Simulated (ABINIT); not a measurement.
Two runs on BN (P6_3mc).

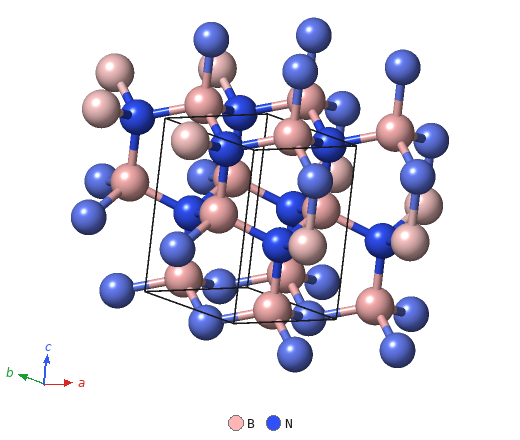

The structure (boron pink, nitrogen blue). 2×2×1 cells are drawn. Some periodic images of atoms are drawn too.

The database entry behind the starting cell has ideal inner coordinates that were not refined, so it need not match the best structure at ambient conditions.

```
B N
1.0
     2.53600    0.00000    0.00000
    -1.26800    2.19624    0.00000
     0.00000    0.00000    4.19900
B N
2 2
Direct
  0.66667 0.33333 0.00000
  0.33333 0.66667 0.50000
  0.66667 0.33333 0.37500
  0.33333 0.66667 0.87500
```

The cell and positions come from the Crystallography Open Database and are kept as given unless a step says otherwise. This is not the form that BN usually takes at ambient conditions.

The first (ABINIT, G0W0 on PBEsol, norm-conserving files, 3×3×2 mesh, 23 bands, screening to 106.1 eV, Godby-Needs plasmon pole) moved the gap on the mesh from 5.04 eV to 6.61 eV.

What gap does the second give (ABINIT, evGW0 on PBEsol, norm-conserving files, 3×3×2 mesh, 23 bands, screening to 106.1 eV, Godby-Needs plasmon pole, carried to self-consistency)?

6.80 eV, that is +0.19 eV from the first. Updating the levels in G widens the gap a little.

The 3×3×2 mesh is coarse for this cell, which bears on the long-range parts of exchange and screening.

Measured cost of this study's runs, whether or not they are used above (ABINIT, PBEsol, BN, 4 atoms, cutoff 36 Ha), all on 4 MPI ranks of Arm Neoverse V2, shared host:

| run | k-mesh | bands | screening cutoff | frequencies | runs | wall time |
| --- | --- | --- | --- | --- | --- | --- |
| SCF | 9×9×6 | – | – | – | 1 | 8 s |
| states at fixed density | 3×3×2 | 27 | – | – | 1 | 2.5 s |
| screening | 3×3×2 | 23 | 3.9 Ha | plasmon pole | 1 | 1.8 s |
| G0W0 self-energy | 3×3×2 | 23 | 3.9 Ha | plasmon pole | 1 | 1.8 s |
| evGW0 self-energy, one cycle | 3×3×2 | 23 | 3.9 Ha | plasmon pole | 3 | 3.5 s each |

Each time is that of one step. Some steps read the files of earlier runs, which need not all be listed here.

[Paths, hosts, dates, memory and timing lines, banners, echoed tables and standing remarks are left out of the program output.]

[Logs are printed without paths, hosts, clocks, repeated set-up lines and the standing remarks that a program may print on its own settings, such as how far it seeks lower states.]

[Runs of the session that timed out or met a known fault of the program may be left out.]

[Hosts, paths, dates, database ids (printed as entryN), source tags and the programs' standing remarks are cut or masked in the printed files.]

[G0W0 gaps are taken among the corrected bands and points alone; a level outside them can change the order at an edge.]

[Where the unnamed code stands beside ABINIT at settings called matched, ABINIT's density can come from a denser mesh and the files from another edition; pairs whose starting gaps differed by over 0.03 eV were left out, so agreement reads better than it is.]
